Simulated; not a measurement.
# SiC (P6_3mc): Pt_Si, q = 0

Wanted: the geometry of Pt_Si at charge 0 in SiC (P6_3mc), and the states that it brings. We take a cell of 108 host atoms with 1 Si taken out and 1 Pt put in.

Method: plane-wave PAW DFT, r2SCAN; relaxation and single points of a defect supercell.

## 1. The structure

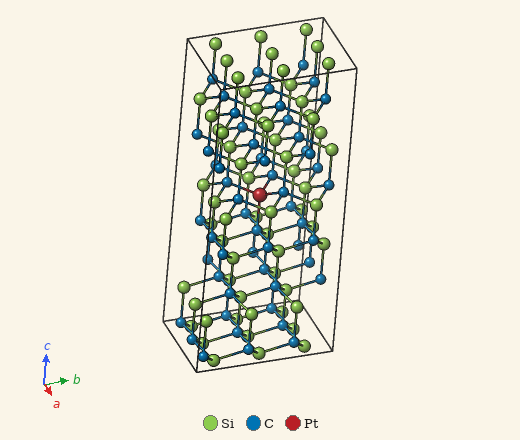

Start, viewed slightly off an axis; silicon green, carbon blue, platinum red. Some periodic images of atoms are drawn too.

The cell holds 108 atoms: 53 Si, 54 C and 1 Pt. Its edges and angles: a = 9.236 Å, b = 9.236 Å, c = 15.108 Å, α = 90.0°, β = 90.0°, γ = 120.0°. It derives from SiC (space group P6_3mc). Nearest the centre at fractional (0.667, 0.667, 0.500): Pt101 at 0.00 Å, C71 at 1.89 Å, C107 at 1.89 Å, C59 at 1.89 Å, C104 at 1.89 Å, Si77 at 3.08 Å, Si53 at 3.08 Å, Si5 at 3.08 Å.

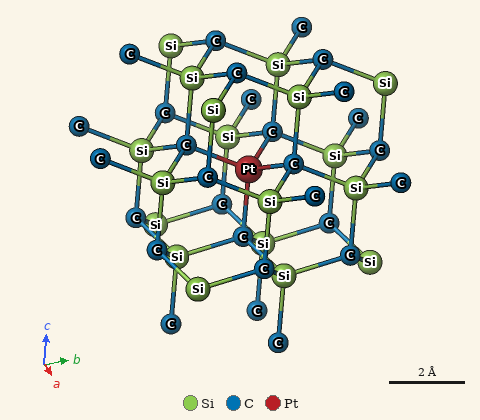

The atoms within 5 Å of the centre.

Known beforehand: the electronic dielectric constant, (7.09, 7.09, 7.35), and the static one, (10.43, 10.43, 10.95), computed on the host (DFPT, PBEsol, on the r2SCAN cell), and a cell off the functional's own equilibrium shifts the ionic part.

The cell's shortest repeat is 9.2 Å.

Spin is on, and the cell's moment is fixed at 2 μB.

## 2. Relaxation, r2SCAN

Random displacements of about 0.05 Å break the site symmetry at the start, so that the relaxation can reach a distorted minimum if there is one. Forces are taken at one point at (¼, ¼, ¼). The moment is locked at 2 μB to get this spin state; other moments, where tried, are runs of their own.

Contents of q0_M2.relax/input.yaml:

```yaml
crystal:
  lattice:
    - [3.07866498, 0.0, 0.0]
    - [-1.53933249, 2.66620208, 0.0]
    - [0.0, 0.0, 15.1078644]
  atoms:
    - { symbol: Si, position: [0.33333333, 0.66666667, 0.8329854] }
    - { symbol: Si, position: [0.66666667, 0.33333333, 0.3329854] }
    - { symbol: Si, position: [0.66666667, 0.33333333, 0.66650102] }
    - { symbol: Si, position: [0.33333333, 0.66666667, 0.16650102] }
    - { symbol: Si, position: [0.0, 0.0, 0.49972248] }
    - { symbol: Si, position: [0.0, 0.0, 0.99972248] }
    - { symbol: C, position: [0.0, 0.0, 0.87436694] }
    - { symbol: C, position: [0.0, 0.0, 0.37436694] }
    - { symbol: C, position: [0.33333333, 0.66666667, 0.70799668] }
    - { symbol: C, position: [0.66666667, 0.33333333, 0.20799668] }
    - { symbol: C, position: [0.66666667, 0.33333333, 0.54152848] }
    - { symbol: C, position: [0.33333333, 0.66666667, 0.04152848] }
  supercell: [3, 3, 1]
  defects: [{ substitution: { at: 100, symbol: Pt } }]
basis:
  ecutwfc: 500
  xc_grid: 2
hamiltonian:
  xc: r2scan
  pseudopotentials: { kind: paw, paw: { folder: soft_1 } }
kpoints:
  mp_grid: { grid: [1, 1, 1], shift: [0.25, 0.25, 0.25] }
magnetization:
  spin_polarized: true
  initial_magnetization: 2
  spin_locking: { lock_magnetization: hard }
scf:
  occupations: { method: fixed }
  max_iter: 80
output:
  forces: true
  charged_corrections:
    epsilon: [7.09, 7.09, 7.35]
    static_epsilon: [10.43, 10.43, 10.95]
relax:
  f_tol: 0.02
  max_steps: 80
  random_displacement: { amplitude: 0.05, seed: 4100 }
checkpoint:
  write: "../q0_M2.relax.run"
  compress: false
  write_wavefunctions: true
  write_every: 100000
```

On the command line:

```console
dft run input.yaml --threads 4 --pin off --max-ram 15073MiB --backend cpu --events-out ev --progress --plain --runs-dir out
```

Numbers of over 12 decimals in the logs are rounded to 6 here.

What it wrote:

```text
[... repeated set-up lines and file paths are left out, and long positions are rounded to six places ...]
Warning: This run holds its total moment fixed (magnetization.spin_locking.lock_magnetization: hard) and mixes its density by anderson or broyden (scf.mixing.algorithm, typed or taken by auto). [...]
Engine: dft, aarch64-unknown-linux-gnu
Pseudopotentials: kind: paw
Pseudopotential: Si, paw, valence charge 4, recommended cutoff 500 eV (meta_gga), soft_1/Si.paw
Pseudopotential: C, paw, valence charge 4, recommended cutoff 500 eV (meta_gga), soft_1/C.paw
Pseudopotential: Pt, paw, valence charge 18, recommended cutoff 500 eV (meta_gga), soft_1/Pt.paw
Functional definition: r2SCAN
  parameter k0 = 0.174
  parameter k1 = 0.065
  parameter a1 = 4.9479
  exchange = r2scan_x(k0 = k0, k1 = k1, a1 = a1)
  correlation = r2scan_c
Crystal: 108 atoms, lattice volume = 1116.095 Å³
Basis set: ecut = 500 eV, 28399 PW (Γ), exchange–correlation on 144×144×240 points (8 copies of the dense FFT grid, shifted against one another)
Bands: 332, of which v1, the nominal top of the filled ones, is band 223 counted from 1 (222 counted from 0)
Symmetry: 1 space group operations
k-points: 1
Non-local potential: Si, projectors of the file, l = 0: 2, l = 1: 2, l = 2: 1
Non-local potential: C, projectors of the file, l = 0: 2, l = 1: 2, l = 2: 1
Non-local potential: Pt, projectors of the file, l = 0: 3, l = 1: 2, l = 2: 2, l = 3: 1
PAW form: soft (Blöchl's): semilocal exchange-correlation on the pseudo side does not see the compensation charge
PAW frozen core: Si, regenerated for the run's functional (the file was generated under x = pbe(κ = 0.804, μ = 0.219515), c = pbe(β = 0.066725))
PAW frozen core: C, regenerated for the run's functional (the file was generated under x = pbe(κ = 0.804, μ = 0.219515), c = pbe(β = 0.066725))
PAW frozen core: Pt, regenerated for the run's functional (the file was generated under x = pbe(κ = 0.804, μ = 0.219515), c = pbe(β = 0.066725))
PAW one-centre angular grid: Si, 302 points (default); XC on 160 Gauss nodes
PAW one-centre angular grid: C, 302 points (default); XC on 219 of its mesh's 2255 points in the sphere
PAW one-centre angular grid: Pt, 590 points (default); XC on 160 Gauss nodes
Initial density: superposition of atomic densities (chi_scale 0.1, normalization cell)
Starting moments: Σ|m| = 2 μB on 108 of 108 sites
Initial wavefunctions: pseudopotential atomic-orbital guess
Functional: x = r2scan, c = r2scan; τ floored in thin density (d = 2e-4 eV/Å³)
SCF iter   1: F=—  HF=-60099.548344 eV  |F-HF|=—  |Δ(HF+E_count)|=         —  Δρ=7.45e-2 (↑7.26e-2 ↓7.45e-2)  dr2=3.07e2  dr2_τ=7.80e0  dr2_m=1.20e-1  M=2.000 μB ∫|m|=2.001 μB  β_m=1.20  ethr=3.10e-3  ⟨swp⟩=5.0  Hψ=2264  notcnv=0  defer=208
preconditioner: auto → Resta (q_TF=auto, 2.342 Å⁻¹)  ε∞=3.9  [insulator: Δε(μ)=0.217 eV  Ē_g=13.646 eV  n_scr=244 (ndim 8)  ℏωp=23.3 eV  f_vac=0.000  ε∞_Penn≈3.9]
spin=Collinear: Resta preconditioning applied to the charge; magnetization (m = ρ↑ − ρ↓) channel mixes plain (no charge-response kernel on spin).
SCF iter   2: F=—  HF=-60040.326520 eV  |F-HF|=—  |Δ(HF+E_count)|=    5.92e1  Δρ=4.20e-2 (↑4.20e-2 ↓4.16e-2)  dr2=9.27e1  dr2_τ=6.23e-1  dr2_m=2.21e-2  M=2.000 μB ∫|m|=2.109 μB  β_m=1.20  ethr=3.10e-3  ⟨swp⟩=3.0  Hψ=1145  notcnv=0  defer=212  κ⁻¹=1.0e0(r=1)
SCF iter   3: F=—  HF=-60023.275870 eV  |F-HF|=—  |Δ(HF+E_count)|=    1.71e1  Δρ=1.78e-2 (↑1.75e-2 ↓1.78e-2)  dr2=1.14e1  dr2_τ=8.64e-2  dr2_m=1.94e-2  M=2.000 μB ∫|m|=2.173 μB  β_m=1.20  ethr=3.10e-3  ⟨swp⟩=3.0  Hψ=1127  notcnv=0  defer=212  κ⁻¹=9.7e-2(r=2)
SCF iter   4: F=—  HF=-60023.855747 eV  |F-HF|=—  |Δ(HF+E_count)|=   5.80e-1  Δρ=1.04e-2 (↑1.04e-2 ↓1.04e-2)  dr2=2.78e0  dr2_τ=1.53e-2  dr2_m=1.40e-3  M=2.000 μB ∫|m|=2.146 μB  β_m=1.20  ethr=2.57e-3  ⟨swp⟩=3.0  Hψ=1078  notcnv=0  defer=213  κ⁻¹=6.3e-3(r=3)
SCF iter   5: F=—  HF=-60024.289847 eV  |F-HF|=—  |Δ(HF+E_count)|=   4.34e-1  Δρ=4.06e-3 (↑4.06e-3 ↓4.00e-3)  dr2=4.53e-1  dr2_τ=3.66e-3  dr2_m=6.50e-4  M=2.000 μB ∫|m|=2.135 μB  β_m=1.20  ethr=6.24e-4  ⟨swp⟩=2.0  Hψ=467  notcnv=0  defer=213  κ⁻¹=1.4e-3(r=4)
SCF iter   6: F=—  HF=-60024.363818 eV  |F-HF|=—  |Δ(HF+E_count)|=   7.40e-2  Δρ=8.29e-4 (↑7.83e-4 ↓8.29e-4)  dr2=1.86e-2  dr2_τ=2.19e-4  dr2_m=4.52e-4  M=2.000 μB ∫|m|=2.124 μB  β_m=1.20  ethr=1.02e-4  ⟨swp⟩=3.0  Hψ=902  notcnv=0  defer=214  κ⁻¹=1.7e-4(r=5)
SCF iter   7: F=—  HF=-60024.367990 eV  |F-HF|=—  |Δ(HF+E_count)|=   4.17e-3  Δρ=5.57e-4 (↑5.55e-4 ↓5.57e-4)  dr2=7.64e-3  dr2_τ=6.46e-5  dr2_m=2.89e-5  M=2.000 μB ∫|m|=2.127 μB  β_m=1.20  ethr=4.17e-6  ⟨swp⟩=2.0  Hψ=814  notcnv=0  defer=214  κ⁻¹=1.7e-5(r=6)
SCF iter   8: F=—  HF=-60024.369462 eV  |F-HF|=—  |Δ(HF+E_count)|=   1.47e-3  Δρ=2.45e-4 (↑2.45e-4 ↓2.42e-4)  dr2=1.29e-3  dr2_τ=2.17e-5  dr2_m=3.30e-5  M=2.000 μB ∫|m|=2.128 μB  β_m=1.20  ethr=1.71e-6  ⟨swp⟩=2.0  Hψ=1016  notcnv=0  defer=214  κ⁻¹=4.6e-6(r=7)
SCF iter   9: F=—  HF=-60024.370170 eV  |F-HF|=—  |Δ(HF+E_count)|=   7.07e-4  Δρ=9.77e-5 (↑9.77e-5 ↓8.87e-5)  dr2=2.69e-4  dr2_τ=1.85e-6  dr2_m=3.15e-6  M=2.000 μB ∫|m|=2.128 μB  β_m=1.20  ethr=2.90e-7  ⟨swp⟩=2.5  Hψ=905  notcnv=0  defer=214  κ⁻¹=1.0e-6(r=8)
SCF iter  10: F=—  HF=-60024.370232 eV  |F-HF|=—  |Δ(HF+E_count)|=   6.21e-5  Δρ=4.85e-5 (↑4.38e-5 ↓4.85e-5)  dr2=6.38e-5  dr2_τ=6.95e-7  dr2_m=6.24e-7  M=2.000 μB ∫|m|=2.127 μB  β_m=1.20  ethr=6.04e-8  ⟨swp⟩=2.0  Hψ=906  notcnv=0  defer=214  κ⁻¹=5.0e-7(r=8)
SCF iter  11: F=—  HF=-60024.370242 eV  |F-HF|=—  |Δ(HF+E_count)|=   1.01e-5  Δρ=1.91e-5 (↑1.48e-5 ↓1.91e-5)  dr2=7.20e-6  dr2_τ=1.95e-7  dr2_m=9.58e-7  M=2.000 μB ∫|m|=2.127 μB  β_m=1.20  ethr=2.24e-9  ⟨swp⟩=2.5  Hψ=2026  notcnv=0  κ⁻¹=9.7e-7(r=8)
SCF iter  12: F=—  HF=-60024.370248 eV  |F-HF|=—  |Δ(HF+E_count)|=   5.76e-6  Δρ=1.50e-5 (↑1.50e-5 ↓9.25e-6)  dr2=4.40e-6  dr2_τ=7.73e-8  dr2_m=4.87e-7  M=2.000 μB ∫|m|=2.127 μB  β_m=1.20  ethr=1.61e-9  ⟨swp⟩=4.0  Hψ=1815  notcnv=0  κ⁻¹=8.3e-7(r=8)
SCF iter  13: F=—  HF=-60024.370249 eV  |F-HF|=—  |Δ(HF+E_count)|=   1.29e-6  Δρ=1.05e-5 (↑1.05e-5 ↓6.86e-6)  dr2=2.35e-6  dr2_τ=2.82e-8  dr2_m=1.40e-7  M=2.000 μB ∫|m|=2.127 μB  β_m=1.20  ethr=9.86e-10  ⟨swp⟩=4.0  Hψ=1692  notcnv=0  κ⁻¹=9.7e-7(r=8)
SCF iter  14: F=-60024.370249 eV  HF=-60024.370249 eV  |F-HF|=6.21e-8  |Δ(HF+E_count)|=   2.77e-7  Δρ=4.54e-6 (↑4.54e-6 ↓4.39e-6)  dr2=5.59e-7  dr2_τ=5.81e-9  dr2_m=1.26e-8  M=2.000 μB ∫|m|=2.127 μB  ethr=5.28e-10  ⟨swp⟩=4.0  Hψ=1691  notcnv=0
SCF 1 converged in 14 iterations: F = -60024.370249 eV  dr2 = 5.59e-7
[...]
relax step   6: F+E_penalty+E_count = -60029.73453270 eV  Δ(F+E_penalty+E_count) = -9.263e-4 eV  max|allowed force component| = 2.838e-2 eV/Å  Δτ_max = 0.0059 Å  (9 SCF iters, accepted)
SCF iter   1: F=—  HF=-60029.734296 eV  |F-HF|=—  |Δ(HF+E_count)|=         —  Δρ=9.16e-5 (↑6.39e-5 ↓9.16e-5)  dr2=1.28e-4  dr2_τ=4.85e-4  dr2_m=1.61e-5  M=2.000 μB ∫|m|=2.128 μB  β_m=1.20  ethr=3.45e-7  ⟨swp⟩=4.5  Hψ=1267  notcnv=0  defer=214
SCF iter   2: F=—  HF=-60029.735114 eV  |F-HF|=—  |Δ(HF+E_count)|=   8.18e-4  Δρ=5.63e-5 (↑5.63e-5 ↓5.45e-5)  dr2=8.51e-5  dr2_τ=6.36e-7  dr2_m=5.72e-7  M=2.000 μB ∫|m|=2.128 μB  β_m=1.20  ethr=2.87e-8  ⟨swp⟩=2.0  Hψ=1126  notcnv=0  defer=205  κ⁻¹=1.0e0(r=1)
SCF iter   3: F=—  HF=-60029.734657 eV  |F-HF|=—  |Δ(HF+E_count)|=   4.58e-4  Δρ=3.74e-5 (↑3.74e-5 ↓3.69e-5)  dr2=3.41e-5  dr2_τ=4.91e-7  dr2_m=6.30e-8  M=2.000 μB ∫|m|=2.128 μB  β_m=1.20  ethr=1.91e-8  ⟨swp⟩=2.0  Hψ=901  notcnv=0  defer=204  κ⁻¹=2.9e-2(r=2)
SCF iter   4: F=—  HF=-60029.734656 eV  |F-HF|=—  |Δ(HF+E_count)|=   2.33e-7  Δρ=1.26e-5 (↑1.18e-5 ↓1.26e-5)  dr2=3.79e-6  dr2_τ=4.89e-8  dr2_m=4.94e-8  M=2.000 μB ∫|m|=2.128 μB  β_m=1.20  ethr=7.64e-9  ⟨swp⟩=2.0  Hψ=906  notcnv=0  defer=204  κ⁻¹=2.3e-3(r=3)
SCF iter   5: F=—  HF=-60029.734657 eV  |F-HF|=—  |Δ(HF+E_count)|=   9.54e-7  Δρ=4.90e-6 (↑4.74e-6 ↓4.90e-6)  dr2=6.24e-7  dr2_τ=6.99e-9  dr2_m=1.28e-8  M=2.000 μB ∫|m|=2.128 μB  β_m=1.20  ethr=8.50e-10  ⟨swp⟩=2.0  Hψ=906  notcnv=0  defer=204  κ⁻¹=6.2e-4(r=4)
SCF iter   6: F=—  HF=-60029.734657 eV  |F-HF|=—  |Δ(HF+E_count)|=   1.64e-7  Δρ=2.58e-6 (↑2.58e-6 ↓2.57e-6)  dr2=1.85e-7  dr2_τ=1.79e-9  dr2_m=7.67e-10  M=2.000 μB ∫|m|=2.128 μB  β_m=1.20  ethr=1.40e-10  ⟨swp⟩=2.0  Hψ=906  notcnv=0  defer=204  κ⁻¹=1.8e-4(r=5)
SCF iter   7: F=—  HF=-60029.734658 eV  |F-HF|=—  |Δ(HF+E_count)|=   5.23e-8  Δρ=1.07e-6 (↑1.07e-6 ↓1.07e-6)  dr2=2.79e-8  dr2_τ=5.11e-10  dr2_m=1.84e-9  M=2.000 μB ∫|m|=2.128 μB  β_m=1.20  ethr=2.24e-11  ⟨swp⟩=4.0  Hψ=1811  notcnv=0  κ⁻¹=2.3e-5(r=6)
SCF iter   8: F=-60029.734658 eV  HF=-60029.734658 eV  |F-HF|=3.61e-9  |Δ(HF+E_count)|=   1.63e-8  Δρ=6.61e-7 (↑6.61e-7 ↓6.29e-7)  dr2=1.17e-8  dr2_τ=1.63e-10  dr2_m=2.83e-10  M=2.000 μB ∫|m|=2.128 μB  ethr=6.26e-12  ⟨swp⟩=3.5  Hψ=1565  notcnv=0
SCF 7 converged in 8 iterations: F = -60029.734658 eV  dr2 = 1.17e-8
relax step   7: F+E_penalty+E_count = -60029.73465755 eV  Δ(F+E_penalty+E_count) = -1.249e-4 eV  max|allowed force component| = 7.952e-3 eV/Å  Δτ_max = 0.0034 Å  (8 SCF iters, accepted)
NSCF: frozen V_eff on 1 k-points
the band table was solved once a step of the walk had ended and its energy, with any forces and stress, was formed, with the checks that follow a solve (3457 applications of the Hamiltonian). They found nothing against the state; [...]
iter 1 solved again at ethr=2.62e-12 eV; its pass at ethr=3.10e-3 eV (dr2=1.17e-8 eV) is discarded
SCF iter   1: F=—  HF=-60029.734658 eV  |F-HF|=—  |Δ(HF+E_count)|=         —  Δρ=6.61e-7 (↑6.61e-7 ↓6.30e-7)  dr2=1.17e-8  dr2_τ=1.63e-10  dr2_m=2.84e-10  M=2.000 μB ∫|m|=2.128 μB  β_m=1.20  ethr=2.62e-12  ⟨swp⟩=2.0  Hψ=2288  notcnv=0
SCF iter   2: F=-60029.734658 eV  HF=-60029.734658 eV  |F-HF|=2.65e-9  |Δ(HF+E_count)|=   3.06e-9  Δρ=4.87e-7 (↑4.87e-7 ↓4.55e-7)  dr2=6.56e-9  dr2_τ=7.18e-11  dr2_m=5.56e-11  M=2.000 μB ∫|m|=2.128 μB  ethr=2.62e-12  ⟨swp⟩=2.5  Hψ=1119  notcnv=0
SCF 8 converged in 2 iterations: F = -60029.734658 eV  dr2 = 6.56e-9
NSCF: frozen V_eff on 1 k-points
the band table was solved once a step of the walk had ended and its energy, with any forces and stress, was formed, with the checks that follow a solve (2124 applications of the Hamiltonian). They found nothing against the state; [...]
SCF converged after 2 iterations
Stability not checked: this state was not tested for a lower state beside it, because the mixer in use, unlike msr1, does not test its closes by its own steps (another_mixer; see scf.mixing.algorithm and scf.lower_state_search)
Magnetization: 2.0000 μB (224.0000 up, 222.0000 down)
Absolute magnetization: 2.1311 μB (∫|ρ↑−ρ↓|, with the PAW one-centre terms)
Spin contamination: 0.0064 ħ² per cell (⟨S²⟩ above its minimum at these occupations)
Per-site moments (μB) at R_I (Å): [(2.5444623627095974e-5, 0.776213), (0.000140593, 0.776669), (-0.000473188, 0.776784), [... 105 left out ...]
Free energy (F): -60029.734658 eV
Harris-Foulkes:  -60029.734658 eV  (|F-HF|=2.65e-9)
Internal energy: -60029.734658 eV  (E = F + TS)
E sigma→0 (E₀):  -60029.734658 eV
Fermi energy:    10.523095 (↑ 10.523095, ↓ 9.272648) eV
--- Per-component energies (eV) ---
  E_band       = 1038.007002
  E_kinetic    = 7770.336514
  E_local      = -8575.448950  (includes V_loc(G=0)·N_el)
  E_nonlocal   = 2567.430262
  E_hartree    = 3205.470339
  E_xc         = -5646.775926
  E_vxc        = -6613.031132  (∫ρ·V_xc dr)
  E_paw        = -42466.983464  (= ΣΔE_a)
  E_vpaw       = -836.190418  (= ΣTr[D̂ρ^β])
  E_aug_tail   = 0.001529  (compensation charges beyond the density's cutoff)
  E_vtau       = 313.968765  (kinetic-family band-sum trace: ∫τ·v_τ [+ j·A + Jᵃ·Aᵃ] dr)
  E_ewald      = -16878.144601
  E_core_change = -5.620361  (= ΣΔE_core)
  E_smearing   = -0.000000  (= −TS)
  E_closure    = -0.000000  (closes the sum)
  Σ components = -60029.734658   (vs F -60029.734658, Δ=0.00e0)
--- Forces (eV/Å), atoms counted from 1 ---
  atom   1  Si     0.00002307     0.00041633    -0.00047580
  atom   2  Si    -0.00016326     0.00064283    -0.00155855
  [... 2 atoms left out ...]
  atom   5  Si    -0.00042183     0.00142292     0.00122015
  [... 47 atoms left out ...]
  atom  53  Si    -0.00270446    -0.00059491     0.00022568
  [... 5 atoms left out ...]
  atom  59  C      0.00389764     0.00019066    -0.00251275
  [... 5 atoms left out ...]
  atom  65  Si    -0.00028762     0.00196295     0.00112487
  [... 5 atoms left out ...]
  atom  71  C      0.00037683    -0.00094838     0.00323145
  [... 5 atoms left out ...]
  atom  77  Si    -0.00138871     0.00031220     0.00155099
  [... 11 atoms left out ...]
  atom  89  Si    -0.00144730     0.00222264     0.00178595
  [... 11 atoms left out ...]
  atom 101  Pt    -0.00588158    -0.00098438    -0.00816911
  [... 2 atoms left out ...]
  atom 104  C      0.00519315    -0.00419166     0.00739479
  [... 2 atoms left out ...]
  atom 107  C      0.00308262    -0.00056837    -0.00480585
  [... 1 atom left out ...]
  max |Σ_I F_I| component: 6.09e-2 eV/Å
--- Band table (eV) ---
  k-point 0 ↑: bands = ["-91.1976", "-44.8797", "-44.8134", "-44.7198", [... 324 left out ...] "18.3233", "18.3642", "18.3806", "18.4173"]
  k-point 0 ↓: bands = ["-90.8139", "-44.5193", "-44.3872", "-44.1546", [... 324 left out ...] "18.3370", "18.3821", "18.3966", "18.4363"]
--- Relaxed structure (7 steps of the walk, 7 accepted, 0 SCFs on fresh bases) ---
  F+E_penalty+E_count = -60029.73465755 eV   max|allowed force component| = 7.952e-3 eV/Å
  atoms:
    - { symbol: Si, position: [0.111554, 0.221743, 0.832980] }
    - { symbol: Si, position: [0.222208, 0.111133, 0.332269] }
    [... 2 atoms left out ...]
    - { symbol: Si, position: [0.002831, 0.003630, 0.499190] }
    [... 47 atoms left out ...]
    - { symbol: Si, position: [0.329681, 0.330517, 0.499215] }
    [... 5 atoms left out ...]
    - { symbol: C, position: [0.541614, 0.426026, 0.545080] }
    [... 5 atoms left out ...]
    - { symbol: Si, position: [0.330380, 0.665062, 0.499532] }
    [... 5 atoms left out ...]
    - { symbol: C, position: [0.547295, 0.785883, 0.547614] }
    [... 5 atoms left out ...]
    - { symbol: Si, position: [0.668215, 0.002859, 0.499533] }
    [... 11 atoms left out ...]
    - { symbol: Si, position: [0.665501, 0.332463, 0.498830] }
    [... 11 atoms left out ...]
    - { symbol: Pt, position: [0.665998, 0.667382, 0.501038] }
    [... 2 atoms left out ...]
    - { symbol: C, position: [0.668066, 0.665298, 0.363087] }
    [... 2 atoms left out ...]
    - { symbol: C, position: [0.907327, 0.791729, 0.545037] }
    [... 1 atom left out ...]
```

Wall time 10 min (4 threads of Arm Neoverse V1, shared host); peak memory 5.4 GiB; 40 min of CPU time.

Relaxation path:

```tsv
step	energy less that of the first step (eV)	largest force component (eV/Å)
1	0.0000	6.0353
2	-4.3094	1.9062
3	-5.0044	1.6964
4	-5.3338	0.5222
5	-5.3634	0.0594
6	-5.3643	0.0284
7	-5.3644	0.0080
```

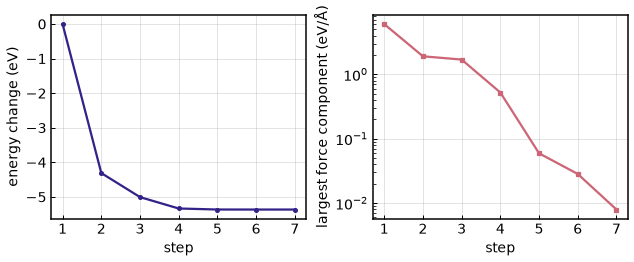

Energy and largest force along the relaxation.

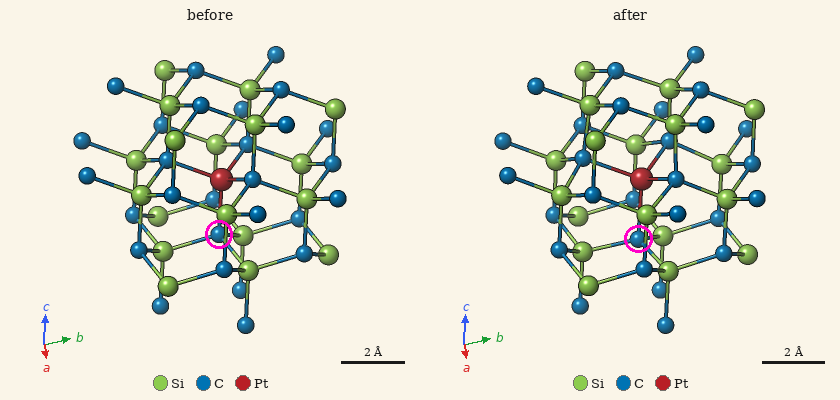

Before and after: the atoms that start within 5 Å of the centre. C104, which moves most, is ringed if it is among them.

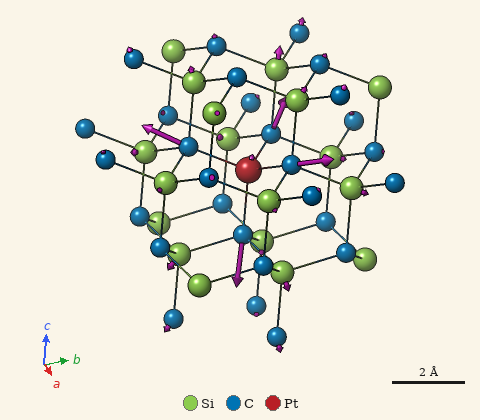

Displacements in the relaxation from the typed sites near the centre, exaggerated; the longest in the cell stands for 0.17 Å.

The atoms that moved most (Å, from the sites as typed, ahead of the random displacement):

```tsv
atom	dx	dy	dz	length
C104	0.018	-0.011	-0.170	0.172
C59	-0.044	-0.147	0.054	0.163
C107	0.105	0.112	0.053	0.163
C71	-0.114	0.065	0.092	0.161
Si63	-0.010	0.005	0.053	0.054
Si98	0.016	0.013	-0.034	0.040
Si50	-0.004	-0.020	-0.034	0.040
C69	-0.011	0.006	0.029	0.032
```

The largest force component ends at 0.0080 eV/Å, within the tolerance of 0.02 eV/Å. The energy fell by 5.36 eV, counted from the randomly displaced start.

Neighbours of Pt101 at the end:

```tsv
atom	distance (Å)
C71	2.024
C107	2.042
C59	2.042
C104	2.084
Si77	3.088
Si65	3.089
Si29	3.091
Si89	3.091
Si99	3.093
Si51	3.094
Si5	3.108
Si53	3.109
Si63	3.110
Si62	3.112
Si98	3.142
Si50	3.142
```

(Part 1 of 2 ends here.)

[Logs are printed without paths, hosts, clocks, repeated set-up lines and the standing remarks that a program may print on its own settings, such as how far it seeks lower states.]

[Hosts, paths, dates, database ids (printed as entryN), source tags and the programs' standing remarks are cut or masked in the printed files.]

[A defect's name tells the site on which it was built; relaxed atoms can leave that site.]

[For some hosts the program warned that the k-mesh of the response run may be too coarse for force constants and the static dielectric constant; such warnings are not shown here.]
